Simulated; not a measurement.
# From HSE06 to G0W0: SnO2 (Cassiterite)

Wanted: the fundamental gap of SnO2 (Cassiterite) with a many-body correction, and what it costs.

Main program and level: unnamed code; HSE06, then G0W0 on it, plane waves, PAW.

**What was measured.**

- Gap 3.6 eV: experimental gap quoted from earlier work; bulk crystal (quoted in “Study on the Photocatalytic Properties of Flower-Shaped SnO2”, 2022, pmc:9565917).

This is a report of a sequence of runs, with most program output left out.

In doubt: masses and optical values from hybrid runs of this build are listed as unsure (step 3), which bears on the screening that GW takes from such a start.

## 1. The structure

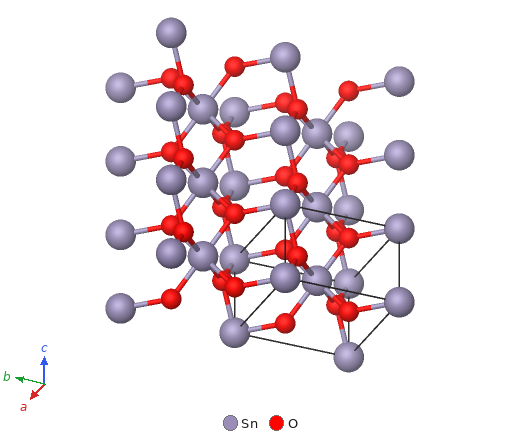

Start, viewed from a free direction; tin purple, oxygen red. 1×2×3 cells are drawn. Some periodic images of atoms are drawn too.

The cell and positions come from the Crystallography Open Database and are kept as given unless a step says otherwise. The default PAW set here is soft_1. Its files were made with PBE.

## 2. The starting point: HSE06

HSE06 mixes in a quarter of exact exchange at short range. Exchange couples all pairs of k points, which makes a full band path dear, so levels are read on the mesh and at chosen points.

This step: DFT, HSE06, plane waves, PAW.

File input.yaml:

```yaml
crystal:
  lattice:
    - [4.738, 0.0, 0.0]
    - [0.0, 4.738, 0.0]
    - [0.0, 0.0, 3.1865]
  atoms:
    - { symbol: Sn, position: [0.0, 0.0, 0.0] }
    - { symbol: Sn, position: [0.5, 0.5, 0.5] }
    - { symbol: O, position: [0.3071, 0.3071, 0.0] }
    - { symbol: O, position: [0.1929, 0.8071, 0.5] }
    - { symbol: O, position: [0.6929, 0.6929, 0.0] }
    - { symbol: O, position: [0.8071, 0.1929, 0.5] }
kpoints:
  mp_grid: { grid: [4, 4, 4] }
  band_path:
    path:
      - [0.0, 0.0, 0.0]
      - [0.0, 0.5, 0.0]
      - [0.5, 0.5, 0.0]
      - [0.0, 0.0, 0.5]
      - [0.0, 0.5, 0.5]
      - [0.5, 0.5, 0.5]
    npoints: 1
hamiltonian:
  xc: hse06
  pseudopotentials: { kind: paw, paw: { folder: "./paw" } }
scf:
  occupations: { method: fixed }
  n_extra_bands: 6
output:
  eigenvalues: true
```

Command:

```
$ dft run input.yaml --threads 3 --pin off --max-ram 92160MiB --backend cuda --events-out ev --progress --plain --runs-dir out --devices 1 --max-vram 13GiB
```

Wall time 35 s (1 × NVIDIA H100 80GB HBM3 (shared by 6 runs) with 3 threads of AMD EPYC 7R13 (Zen 3), shared host); peak memory 1.3 GiB.

This step gave:

```
gap                     : 3.040 eV
valence top at          : Γ
conduction bottom at    : Γ
least direct gap        : 3.040 eV
exact-exchange fraction : 0.25
```

The gap is direct, at Γ.

## 3. One-shot GW

G0W0 replaces the xc potential by the self-energy, built once from these orbitals. Only a window of levels is corrected, while the sums run over the empty bands that the input names.

This step: G0W0 on HSE06, plane waves, PAW.

input.yaml, the sections that differ from step 2:

```yaml
kpoints:
  mp_grid: { grid: [4, 4, 6] }
scf:
  occupations: { method: fixed }
gw:
  n_empty_bands: 566
  ecut_chi: 230.0
  qp_bands: [v2, c2]
  qp_kpoints: band_edges
  screening: { model: contour_deformation }
# crystal, hamiltonian: as in step 2
# output: removed
```

Run time: 2 min. Hardware: 1 × NVIDIA H100 80GB HBM3 (shared by 6 runs) with 3 threads; peak memory 3.1 GiB; 1.9 min of CPU time.

This step gave:

* bands summed: 592
* RPA ε∞ on this mesh (eigenvalues): 3.319, 3.319, 3.624
* plane waves in the screening matrix: 563
* q-points in the mesh: 96
* G0W0 gap on the mesh: 3.754 eV
* k of the valence top: 0, 0, 0
* k of the conduction bottom: 0, 0, 0
* starting gap on the mesh: 3.039 eV
* Z at the valence top: 0.7891
* Z at the conduction bottom: 0.8526
* least direct G0W0 gap on the computed points: 3.754 eV

The gap on the mesh goes from 3.04 eV to 3.75 eV, a correction of +0.72 eV. Between the two edge states, bare exchange in place of the xc potential would open the gap by 8.80 eV, and correlation takes back 8.09 eV.

Limits: finite bands, cutoff and mesh; no spin-orbit coupling. v1 is the top filled band, c1 the lowest empty one. Levels before and after the correction, in eV, zero at the valence-band top of each column:

|  | conduction bottom | valence top |
| --- | --- | --- |
| HSE06 | 3.04 | 0.00 |
| G0W0 | 3.75 | 0.00 |

|  | level | occupation | energy (eV) |
| --- | --- | --- | --- |
| HSE06 | Γ v2 | 2 | -0.711 |
| HSE06 | Γ v1 | 2 | 0.000 |
| HSE06 | Γ c1 | 0 | 3.039 |
| HSE06 | Γ c2 | 0 | 8.202 |
| G0W0 | Γ v2 | 2 | -0.713 |
| G0W0 | Γ v1 | 2 | 0.000 |
| G0W0 | Γ c1 | 0 | 3.754 |
| G0W0 | Γ c2 | 0 | 9.000 |

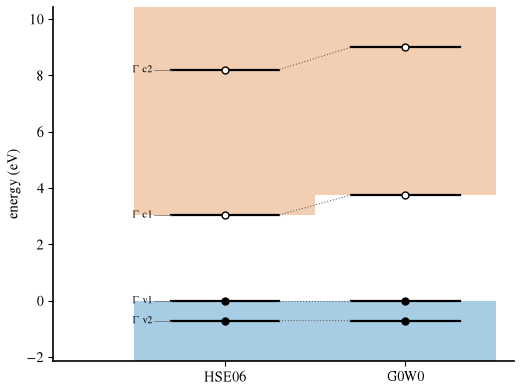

Levels before and after the correction. Shaded: valence and conduction bands. Filled marks are occupied levels, open marks empty ones.

Mean over the mesh in bins of 0.25 1/Å. Static inverse dielectric function, diagonal against length of q+G:

| length of q+G (Å⁻¹) | static inverse dielectric function, diagonal |
| --- | --- |
| 0.33 | 0.315 |
| 0.76 | 0.386 |
| 1.27 | 0.494 |
| 1.50 | 0.541 |
| 2.01 | 0.643 |
| 2.50 | 0.725 |
| 3.01 | 0.793 |
| 3.25 | 0.819 |
| 3.75 | 0.861 |
| 4.27 | 0.895 |
| 4.75 | 0.919 |
| 5.00 | 0.930 |
| 5.49 | 0.947 |
| 6.01 | 0.961 |
| 6.50 | 0.971 |
| 6.75 | 0.975 |
| 7.25 | 0.982 |
| 7.70 | 0.987 |

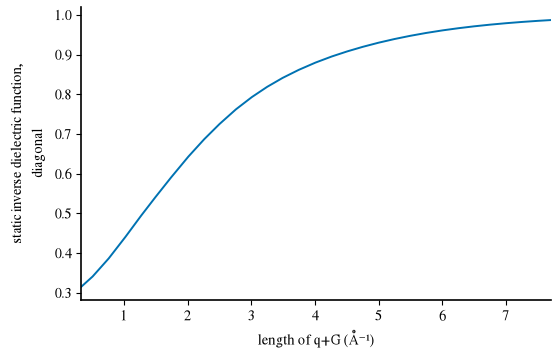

Static inverse dielectric function, diagonal, plotted against length of q+G.

How the two edges are built up, in eV (the quasiparticle level is the starting level plus Σx plus Σc less Vxc):

| run | edge | start | Σx | Σc | Vxc | Z | QP |
| --- | --- | --- | --- | --- | --- | --- | --- |
| G0W0 | valence top | 8.22 | -27.19 | 4.41 | -22.49 | 0.79 | 7.93 |
| G0W0 | conduction bottom | 11.26 | -13.66 | -3.68 | -17.76 | 0.85 | 11.68 |

For a hybrid start, Vxc holds its share of exact exchange.

## 4. Summary of results

```json
{
 "HSE06 gap": "3.04 eV, direct",
 "G0W0 gap on the mesh": "3.75 eV, from k = Γ to k = Γ",
 "GW settings": "4×4×6 mesh, 566 empty bands, screening to 230 eV",
 "known limits": "not at the basis limit; no spin-orbit coupling"
}
```

The correction moves the gap on the mesh from 3.04 eV to 3.75 eV (+0.72 eV): the valence edge shifts by −0.29 eV and the conduction edge by +0.42 eV on the run's own scale. Z is 0.79 and 0.85 at the edges, as usual for well-defined quasiparticles. The GW step took 2 min, about 3.4 times the 35 s of the HSE06 step. Bands and cutoff are finite, so the gap is not at the basis limit. The miss can reach some tenths of an eV and take either sign; the mesh is an error of its own. Against experiment, by G0W0@HSE06: the gap of 3.75 eV lies +0.15 eV from the measured 3.6 eV (kind not stated, quoted 2022). The calculation has static nuclei and no excitons; a measured gap holds zero-point and thermal motion, which mostly lowers it. The many-body steps are scalar-relativistic: spin-orbit coupling is not in them.

[Paths, hosts, dates, memory and timing lines, banners, echoed tables and standing remarks are left out of the program output.]

[Logs are printed without paths, hosts, clocks, repeated set-up lines and the standing remarks that a program may print on its own settings, such as how far it seeks lower states.]

[Runs of the session that timed out or met a known fault of the program may be left out.]

[Cells called generated may have been cut or substituted from an entry of the Crystallography Open Database or the Materials Project.]

[Hosts, paths, dates, database ids (printed as entryN), source tags and the programs' standing remarks are cut or masked in the printed files.]
